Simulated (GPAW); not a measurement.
# Bands by layer and vacuum level of trilayer T-PtS2

Aim: the bands that angle-resolved photoemission would see on trilayer T-PtS2, and the vacuum level. Spin–orbit coupling is left out of the bands unless a step names it.

Main program and level: GPAW 26.7.0; DFT, PBEsol, PAW datasets of GPAW, plane waves, scalar-relativistic.

### Step 1. The starting structure

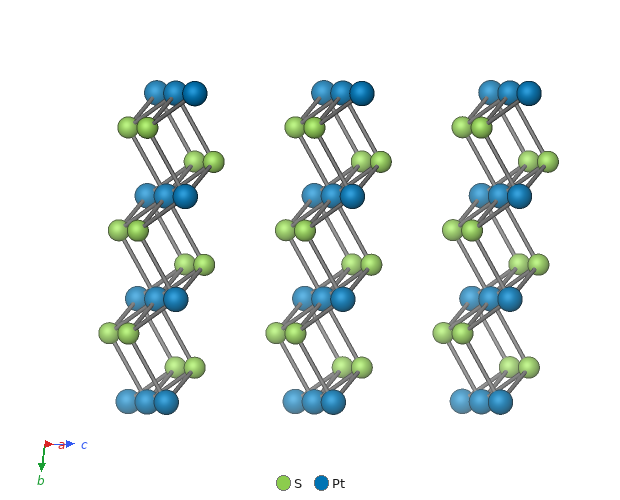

Start, viewed from the side, with the c axis across the page; sulfur green, platinum blue. 2×3×1 cells are drawn. Some periodic images of atoms are drawn too.

The cell holds 9 atoms: 6 S and 3 Pt. Cell: a = 3.543 Å, b = 3.543 Å, c = 27.365 Å, α = 90.0°, β = 90.0°, γ = 120.0°. It derives from PtS2. How the cell was made: sheets cut from a layered crystal; 3 sheets. Regions: L1, 1 atom (1 S); L2, 1 atom (1 Pt); L3, 1 atom (1 S); mid, 3 atoms (2 S and 1 Pt); rest, 3 atoms (2 S and 1 Pt). Vacuum lies along c.

Structure file:

```xyz
9
Lattice="3.5432 0.0000 0.0000 -1.7716 3.0685 0.0000 0.0000 0.0000 27.3652" Properties=species:S:1:pos:R:3
S     0.0000    2.0457   19.8652
Pt    0.0000    0.0000   18.7214
S     1.7716    1.0228   17.5776
S     0.0000    2.0457   14.8264
Pt    0.0000    0.0000   13.6826
S     1.7716    1.0228   12.5388
S     0.0000    2.0457    9.7876
Pt    0.0000    0.0000    8.6438
S     1.7716    1.0228    7.5000
```

### Step 2. Relaxation

Levels and vacuum steps follow bond lengths, so the atoms are relaxed first.

File run.py:

```python
import json
import numpy as np
from ase import Atoms
from ase.parallel import paropen
from gpaw import GPAW, PW, FermiDirac, Mixer, MixerDif, setup_paths
from ase.constraints import FixAtoms
from ase.optimize import BFGS

setup_paths.insert(0, '.')
atoms = Atoms(['S', 'Pt', 'S', 'S', 'Pt', 'S', 'S', 'Pt', 'S'],
              cell=[[3.5432, 0.0, 0.0], [-1.7716, 3.068501, 0.0], [0.0, 0.0, 27.365215]],
              scaled_positions=[[0.333333, 0.666667, 0.725929], [0.0, 0.0, 0.684132], [0.666667, 0.333333, 0.642334], [0.333333, 0.666667, 0.541798], [0.0, 0.0, 0.5], [0.666667, 0.333333, 0.458202], [0.333333, 0.666667, 0.357666], [0.0, 0.0, 0.315868], [0.666667, 0.333333, 0.274071]],
              pbc=(True, True, True))
params = dict(mode=PW(420),
              xc='PBEsol',
              kpts={'size': (6, 6, 1), 'gamma': True},
              occupations=FermiDirac(0.02),
              nbands=-9,
              maxiter=200,
              txt='gs.txt',
              mixer=Mixer(0.05, 8, 80))
atoms.calc = calc = GPAW(**params)
opt = BFGS(atoms, trajectory='relax.traj', logfile='relax.log')
done = opt.run(fmax=0.03, steps=45)
atoms.get_potential_energy()
ef = calc.get_fermi_level()
nk, ns = len(calc.get_ibz_k_points()), calc.get_number_of_spins()
out = dict(free=atoms.get_potential_energy(force_consistent=True), ef=ef, nel=calc.get_number_of_electrons(), cell=atoms.cell[:], frac=atoms.get_scaled_positions(wrap=False),
           eig=[[calc.get_eigenvalues(k, s) for k in range(nk)] for s in range(ns)], forces=atoms.get_forces(apply_constraint=False), done=bool(done))
out['v'] = calc.get_electrostatic_potential().mean(axis=(0, 1))
with paropen('out.json', 'w') as f:
    json.dump(out, f, default=lambda a: a.tolist())
```

On the command line:

```sh
gpaw-setup -f PBEsol S > setup.log
gpaw-setup -f PBEsol Pt > setup.log
OMP_NUM_THREADS=1 mpirun -n 4 gpaw python run.py > run.log
```

Numbers of over 12 decimals in the logs are rounded to 6 here.

The program printed:

```text
__  _  _
 | _ |_)|_||  |
 |__||  | ||/\| - 26.7.0

units:  Angstrom and eV
cores:  4
OpenMP: True

Versions:

Paths:

Git-hashes:

OMP_NUM_THREADS: 1

Environment variables:
  GPAW_CPUPY:          False
  GPAW_DEBUG:          False
  GPAW_MPI_BACKEND:    cgpaw
  GPAW_MPI_OPTIONS:    None
  GPAW_NO_C_EXTENSION: False
  GPAW_NO_GPU_MPI:     False
  GPAW_TRACE:          False
  GPAW_USE_GPUS:       False

Input parameters:
  mode=PW(ecut=420.0),
  kpts=MonkhorstPack(size=(6, 6, 1), gamma=True),
  maxiter=200,
  mixer=Pulay(name='pulay', nmaxold=8, beta=0.05, weight=80, sigma=0.015, g_ss=None),
  nbands=-9,
  occupations=Occupations(name='fermi-dirac', width=0.02, fixmagmom=False),
  xc=XC(name='PBEsol')

Diagonalizing LCAO Hamiltonian
Converting LCAO to pw mode

         S

       Pt   S

         S

       Pt   S

         S

       Pt
            S

Atoms  # Å, Bohr magnetons
|   | symbol |         x |        y |         z |    initial magnetic moments |
|---|--------|-----------|----------|-----------|-----------------------------|
| 0 |      S | -0.000002 | 2.045668 | 19.865203 | ( 0.0000,  0.0000,  0.0000) |
| 1 |     Pt |  0.000000 | 0.000000 | 18.721419 | ( 0.0000,  0.0000,  0.0000) |
| 2 |      S |  1.771602 | 1.022833 | 17.577608 | ( 0.0000,  0.0000,  0.0000) |
| 3 |      S | -0.000002 | 2.045668 | 14.826419 | ( 0.0000,  0.0000,  0.0000) |
| 4 |     Pt |  0.000000 | 0.000000 | 13.682607 | ( 0.0000,  0.0000,  0.0000) |
| 5 |      S |  1.771602 | 1.022833 | 12.538796 | ( 0.0000,  0.0000,  0.0000) |
| 6 |      S | -0.000002 | 2.045668 |  9.787607 | ( 0.0000,  0.0000,  0.0000) |
| 7 |     Pt |  0.000000 | 0.000000 |  8.643796 | ( 0.0000,  0.0000,  0.0000) |
| 8 |      S |  1.771602 | 1.022833 |  7.500012 | ( 0.0000,  0.0000,  0.0000) |

Unit cell  # Å
| periodic |         x |        y |         z |   lengths |     angles |
|----------|-----------|----------|-----------|-----------|------------|
|      yes |  3.543200 | 0.000000 |  0.000000 |  3.543200 |  90.000000 |
|      yes | -1.771600 | 3.068501 |  0.000000 |  3.543200 |  90.000000 |
|      yes |  0.000000 | 0.000000 | 27.365215 | 27.365215 | 120.000002 |

Number of symmetries: 2
Symmetry operations  # r_c * U_cc + t_c -> r_c
|   | kind |            matrix            |
|---|------|------------------------------|
| 0 |  E   |  1, 0, 0,  0, 1, 0,  0, 0, 1 |
| 1 |  i   | -1, 0, 0,  0,-1, 0,  0, 0,-1 |

BZ-sampling:
  Number of BZ points: 36
  Number of IBZ points: 20

  Monkhorst-Pack size: [6, 6, 1]
  Monkhorst-Pack shift: [0.083333, 0.083333, 0.0]

K-points  # in reciprocal-cell coordinates
|     |                                coordinates |     weight |
|-----|--------------------------------------------|------------|
|   0 | (  0.00000000,   0.00000000,   0.00000000) | 0.02777778 |
|   1 | (  0.00000000,   0.16666667,   0.00000000) | 0.05555556 |
|   2 | (  0.00000000,   0.33333333,   0.00000000) | 0.05555556 |
|   3 | (  0.00000000,   0.50000000,   0.00000000) | 0.02777778 |
|   4 | (  0.16666667,  -0.33333333,   0.00000000) | 0.05555556 |
|   5 | (  0.16666667,  -0.16666667,   0.00000000) | 0.05555556 |
|   6 | (  0.16666667,   0.00000000,   0.00000000) | 0.05555556 |
|   7 | (  0.16666667,   0.16666667,   0.00000000) | 0.05555556 |
|   8 | (  0.16666667,   0.33333333,   0.00000000) | 0.05555556 |
|   9 | (  0.16666667,   0.50000000,   0.00000000) | 0.05555556 |
| ... |                                            |            |
|  19 | (  0.50000000,   0.50000000,   0.00000000) | 0.02777778 |

Plane wave coefficients: 5839
Cutoff: 420.0 eV

Spin-components: 1 (collinear spins)
Bands:           51
Projectors:      48
Spin-degeneracy: 2
Datatype:        complex128

  Storage: CPU
  Wave functions: 94_411_200 bytes (23_602_800 per core)
  Projectors: 53_684_800 bytes (13_421_200 per core)

Parallelization:
  kpt:    4
  domain: 1
  band:   1

Density:
  Valence electrons: 84.0
  Components: 1
  Grid points: [ 18  18 135]
  Charge: 0.0  # |e|

Potential:
  Grid points: [ 18  18 135]

species:
  S:
    name:    Sulfur
    Z:       16.0
    valence: 6
    core:    10
    charge:  0.0  # [|e|]
    compensation charges:
      type: gauss
      rc: 0.24  # [Å]
      lmax: 2
    cutoffs:
      filter: 1.77  # [Å]
      core: 1.66  # [Å]
    projectors
    | kind |    occ | energy [eV] | rcut [Å] |
    |------|--------|-------------|----------|
    |   3s |  2.000 |     -17.192 |    0.974 |
    |   3p |  4.000 |      -6.978 |    0.979 |
    |    s |        |      10.020 |    0.974 |
    |    p |        |      20.234 |    0.979 |
    |    d |        |       0.000 |    0.900 |

    Using partial waves for S as LCAO basis

  Pt:
    name:    Platinum
    Z:       78.0
    valence: 16
    core:    62
    charge:  0.0  # [|e|]
    compensation charges:
      type: gauss
      rc: 0.41  # [Å]
      lmax: 2
    cutoffs:
      filter: 2.26  # [Å]
      core: 2.26  # [Å]
    projectors
    | kind |    occ | energy [eV] | rcut [Å] |
    |------|--------|-------------|----------|
    |   6s |  1.000 |      -5.666 |    1.307 |
    |   5p |  6.000 |     -56.073 |    1.371 |
    |   6p |  0.000 |      -0.783 |    1.371 |
    |   5d |  9.000 |      -6.179 |    1.307 |
    |    s |        |      21.545 |    1.307 |
    |    d |        |      21.032 |    1.307 |

    Using partial waves for Pt as LCAO basis

Reference energy: -1565747.968982  # eV

eigensolver:
  PPCG
  Converge bands: occupied
  niter=2

density mixing:
  Pulay-Mixer
  Linear mixing parameters: 0.05
  Old densities: 8
  Fourier metric: weight=80, sigma=0.015

occupation numbers:
  Fermi-Dirac:
    width: 0.0200  # eV

poisson solver:
  ecut: 3360.0  # eV

xc functional:
  name: PBEsol with 2 nearest neighbor stencil

Initialization done in: 2.266 s

convergence criteria:
- Maximum [total energy] change in last 3 cyles: 0.0005 eV / valence electron
- Maximum integral of absolute [dens]ity change: 0.0001 electrons / valence electron
- Maximum integral of absolute [eigenst]ate change: 4e-08 eV^2 / valence electron
maximum number of iterations: 200

SCF iterations
|iter     |     time |      energy | eigst |  dens |
|---------|----------|-------------|-------|-------|
|iter:   1|       0s |  -55.718344 | +0.48 |       |
|iter:   2|       2s |  -54.388820 | -0.98 | -1.05 |
|iter:   3|       3s |  -51.696395 | -0.88 | -1.13 |
|iter:   4|       5s |  -51.646685 | -1.79 | -1.43 |
|iter:   5|       6s |  -51.381860 | -1.73 | -1.54 |
|iter:   6|       8s |  -51.389639 | -3.06 | -1.95 |
|iter:   7|      10s |  -51.368720c| -3.48 | -1.91 |
[...]
Extrapolated:    -51.552441

dipole moment: (-6.145545, -10.644396, 0.004446)  # |e|*Ang

Fermi level: 1.901
Eigenvalues  # (at kpt = [0.000, 0.000, 0.000])
| band index |      eig [eV] | occ [0-2] |
|------------|---------------|-----------|
[...]
|        ... |               |           |
[...]
Gap: 0.992 eV
Transition (v -> c):
  (s=0, k=6, n=41, [0.17, 0.00, 0.00]) -> (s=0, k=14, n=42, [0.33, 0.33, 0.00])
Direct/indirect transitions are different
Direct gap: 1.335 eV
Transition at: (s=0, k=6, n=41, [0.17, 0.00, 0.00])

Forces  # eV/Ang
|        x |        y |        z |
|----------|----------|----------|
[...]
Force computation time: 0.246  # s

         S

       Pt   S

         S

       Pt   S

         S

       Pt
            S

Atoms  # Å, Bohr magnetons
|   | symbol |         x |         y |         z |    initial magnetic moments |
|---|--------|-----------|-----------|-----------|-----------------------------|
[...]
| 1 |     Pt | -0.000000 |  0.000000 | 18.713637 | ( 0.0000,  0.0000,  0.0000) |
[...]
| 4 |     Pt |  0.000000 | -0.000000 | 13.682607 | ( 0.0000,  0.0000,  0.0000) |
[...]
| 6 |      S |  0.000000 |  2.045659 |  9.855724 | ( 0.0000,  0.0000,  0.0000) |
| 7 |     Pt |  0.000000 | -0.000000 |  8.651578 | ( 0.0000,  0.0000,  0.0000) |
| 8 |      S |  1.771600 |  1.022840 |  7.425952 | ( 0.0000,  0.0000,  0.0000) |

Unit cell  # Å
| periodic |         x |        y |         z |   lengths |     angles |
|----------|-----------|----------|-----------|-----------|------------|
|      yes |  3.543200 | 0.000000 |  0.000000 |  3.543200 |  90.000000 |
|      yes | -1.771600 | 3.068501 |  0.000000 |  3.543200 |  90.000000 |
|      yes |  0.000000 | 0.000000 | 27.365215 | 27.365215 | 120.000002 |

Initialization done in: 0.371 s

convergence criteria:
- Maximum [total energy] change in last 3 cyles: 0.0005 eV / valence electron
- Maximum integral of absolute [dens]ity change: 0.0001 electrons / valence electron
- Maximum integral of absolute [eigenst]ate change: 4e-08 eV^2 / valence electron
maximum number of iterations: 200

SCF iterations
|iter     |     time |      energy | eigst |  dens |
|---------|----------|-------------|-------|-------|
|iter:   1|      78s |  -51.552773c| -4.99 |       |
|iter:   2|      79s |  -51.552648c| -5.78 | -3.43 |
|iter:   3|      81s |  -51.552622c| -5.79 | -3.73 |
|iter:   4|      83s |  -51.552616c| -6.77 | -4.00c|
|iter:   5|      84s |  -51.552616c| -6.77 | -4.17c|
|iter:   6|      86s |  -51.552615c| -7.33 | -4.38c|
|iter:   7|      87s |  -51.552614c| -7.75c| -4.58c|

Converged in 7 steps
SCF loop duration: 10.215 s (1.459 s/step)
Energy contributions relative to reference atoms: (reference = -1565747.968982)

Energy contributions:
  Kinetic:          -2.854811
  Coulomb:          -5.419978
  Zero:             -1.296817
  External:          0.000000
  Xc:              -41.981009
  Entropy:          -0.000000
  Spinorbit:         0.000000
  ----------------------------
  Free energy:     -51.552614
  Extrapolated:    -51.552614

dipole moment: (-6.145792, -10.644823, 0.000006)  # |e|*Ang

Fermi level: 1.901
Eigenvalues  # (at kpt = [0.000, 0.000, 0.000])
| band index |      eig [eV] | occ [0-2] |
|------------|---------------|-----------|
[...]
|        ... |               |           |
[...]
Gap: 0.993 eV
Transition (v -> c):
  (s=0, k=6, n=41, [0.17, 0.00, 0.00]) -> (s=0, k=14, n=42, [0.33, 0.33, 0.00])
Direct/indirect transitions are different
Direct gap: 1.335 eV
Transition at: (s=0, k=6, n=41, [0.17, 0.00, 0.00])

Forces  # eV/Ang
|        x |        y |        z |
|----------|----------|----------|
[...]
Force computation time: 0.223  # s

         S

       Pt   S

         S

       Pt   S

         S

       Pt
            S

Atoms  # Å, Bohr magnetons
|   | symbol |         x |         y |         z |    initial magnetic moments |
|---|--------|-----------|-----------|-----------|-----------------------------|
| 0 |      S | -0.000000 |  2.045659 | 19.938408 | ( 0.0000,  0.0000,  0.0000) |
| 1 |     Pt | -0.000000 |  0.000001 | 18.714933 | ( 0.0000,  0.0000,  0.0000) |
| 2 |      S |  1.771600 |  1.022844 | 17.507617 | ( 0.0000,  0.0000,  0.0000) |
| 3 |      S |  0.000000 |  2.045658 | 14.898726 | ( 0.0000,  0.0000,  0.0000) |
| 4 |     Pt |  0.000000 | -0.000000 | 13.682607 | ( 0.0000,  0.0000,  0.0000) |
| 5 |      S |  1.771600 |  1.022843 | 12.466489 | ( 0.0000,  0.0000,  0.0000) |
| 6 |      S |  0.000000 |  2.045657 |  9.857598 | ( 0.0000,  0.0000,  0.0000) |
| 7 |     Pt |  0.000000 | -0.000001 |  8.650282 | ( 0.0000,  0.0000,  0.0000) |
| 8 |      S |  1.771600 |  1.022842 |  7.426807 | ( 0.0000,  0.0000,  0.0000) |

Unit cell  # Å
| periodic |         x |        y |         z |   lengths |     angles |
|----------|-----------|----------|-----------|-----------|------------|
|      yes |  3.543200 | 0.000000 |  0.000000 |  3.543200 |  90.000000 |
|      yes | -1.771600 | 3.068501 |  0.000000 |  3.543200 |  90.000000 |
|      yes |  0.000000 | 0.000000 | 27.365215 | 27.365215 | 120.000002 |

Initialization done in: 0.366 s

convergence criteria:
- Maximum [total energy] change in last 3 cyles: 0.0005 eV / valence electron
- Maximum integral of absolute [dens]ity change: 0.0001 electrons / valence electron
- Maximum integral of absolute [eigenst]ate change: 4e-08 eV^2 / valence electron
maximum number of iterations: 200

SCF iterations
|iter     |     time |      energy | eigst |  dens |
|---------|----------|-------------|-------|-------|
|iter:   1|      89s |  -51.554512c| -4.17 |       |
|iter:   2|      90s |  -51.553046c| -4.80 | -2.92 |
|iter:   3|      92s |  -51.552779c| -4.72 | -3.29 |
|iter:   4|      93s |  -51.552765c| -6.07 | -3.73 |
|iter:   5|      95s |  -51.552760c| -6.07 | -3.84 |
|iter:   6|      97s |  -51.552749c| -6.38 | -3.99 |
|iter:   7|      98s |  -51.552749c| -7.27 | -4.31c|
|iter:   8|     100s |  -51.552748c| -7.31 | -4.42c|
|iter:   9|     101s |  -51.552748c| -7.62c| -4.73c|

Converged in 9 steps
SCF loop duration: 13.428 s (1.492 s/step)
Energy contributions relative to reference atoms: (reference = -1565747.968982)

Energy contributions:
  Kinetic:          -3.046083
  Coulomb:          -5.260491
  Zero:             -1.296191
  External:          0.000000
  Xc:              -41.949983
  Entropy:          -0.000000
  Spinorbit:         0.000000
  ----------------------------
  Free energy:     -51.552748
  Extrapolated:    -51.552748

dipole moment: (-6.145526, -10.644363, 0.001729)  # |e|*Ang

Fermi level: 1.901
Eigenvalues  # (at kpt = [0.000, 0.000, 0.000])
| band index |      eig [eV] | occ [0-2] |
|------------|---------------|-----------|
[...]
|        ... |               |           |
[...]
|         43 |         3.733 |     0.000 |
|         44 |         3.971 |     0.000 |
|         45 |         3.971 |     0.000 |
|         46 |         4.156 |     0.000 |
|         47 |         4.156 |     0.000 |
|         48 |         6.101 |     0.000 |
|         49 |         6.306 |     0.000 |
|         50 |         6.595 |     0.000 |

Gap: 0.993 eV
Transition (v -> c):
  (s=0, k=6, n=41, [0.17, 0.00, 0.00]) -> (s=0, k=14, n=42, [0.33, 0.33, 0.00])
Direct/indirect transitions are different
Direct gap: 1.336 eV
Transition at: (s=0, k=6, n=41, [0.17, 0.00, 0.00])

Forces  # eV/Ang
|        x |        y |        z |
|----------|----------|----------|
[...]
|  0.00000 | -0.00000 | -0.01646 |  # Pt   1
| -0.00000 |  0.00003 |  0.00275 |  # S    2
| -0.00000 | -0.00002 | -0.00138 |  # S    3
|  0.00000 |  0.00000 |  0.00000 |  # Pt   4
|  0.00000 |  0.00002 |  0.00138 |  # S    5
|  0.00000 | -0.00003 | -0.00275 |  # S    6
| -0.00000 |  0.00000 |  0.01646 |  # Pt   7
|  0.00000 |  0.00001 |  0.00553 |  # S    8

Force computation time: 0.220  # s
```

Wall time 1.8 min (4 MPI ranks of AMD EPYC 9R45, shared host); 7.1 min of CPU time.

The steps of the relaxation:

```csv
step,energy less that of the first step (eV),largest force (eV/Å)
1,0.0000,1.0185
2,-0.0728,0.8189
3,-0.2052,0.0578
4,-0.2054,0.0331
5,-0.2055,0.0165
```

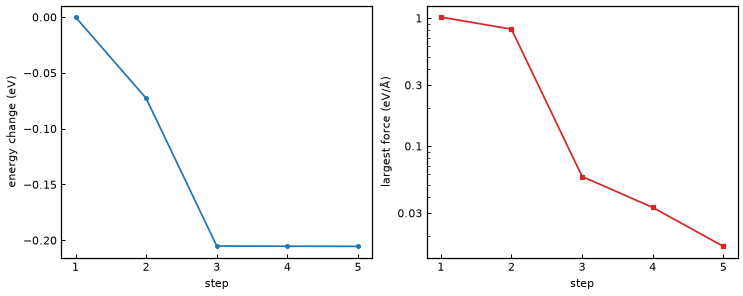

Energy and largest force along the relaxation.

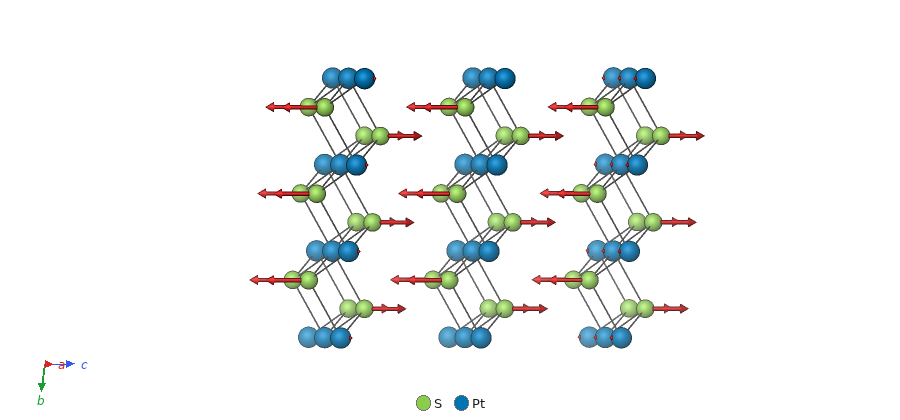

Displacements in the relaxation, exaggerated; the longest in the cell stands for 0.07 Å. 2×3×1 cells are drawn. Some periodic images of atoms are drawn too.

The atoms that moved most (Å):

```csv
atom,dx,dy,dz,length
S1,0.000,0.000,0.073,0.073
S9,0.000,0.000,-0.073,0.073
S6,0.000,0.000,-0.072,0.072
S4,0.000,0.000,0.072,0.072
S7,0.000,0.000,0.070,0.070
S3,0.000,0.000,-0.070,0.070
Pt2,0.000,0.000,-0.006,0.006
Pt8,0.000,0.000,0.006,0.006
```

The relaxed structure:

```xyz
9
Lattice="3.5432 0.0000 0.0000 -1.7716 3.0685 0.0000 0.0000 0.0000 27.3652" Properties=species:S:1:pos:R:3
S     0.0000    2.0457   19.9384
Pt    0.0000    0.0000   18.7149
S     1.7716    1.0228   17.5076
S     0.0000    2.0457   14.8987
Pt    0.0000    0.0000   13.6826
S     1.7716    1.0228   12.4665
S     0.0000    2.0457    9.8576
Pt    0.0000    0.0000    8.6503
S     1.7716    1.0228    7.4268
```

A gap read on the k-mesh alone can miss the band edges.

Numbers from this step:

| Property | Result |
| --- | --- |
| free energy | -51.5527 eV |
| Fermi energy | 1.901 eV |
| gap on the k-mesh | 0.9931 eV |
| ionisation potential, upper face | 5.649 eV |
| upper vacuum level less the lowest empty level (Kohn–Sham affinity) | 4.655 eV |
| ionisation potential, lower face | 5.649 eV |

The relaxation ends 23 meV an atom lower, with a reported largest force of 0.016 eV/Å.

(Part 1 of 2 ends here.)

[Logs are printed without paths, hosts, clocks, repeated set-up lines and the standing remarks that a program may print on its own settings, such as how far it seeks lower states.]

[Hosts, paths, dates, database ids (printed as entryN), source tags and the programs' standing remarks are cut or masked in the printed files.]

[Maps of the electrostatic potential energy from the unnamed code leave out the sawtooth potential of an applied field or a dipole correction, so their vacuum need not be flat; work functions include it.]
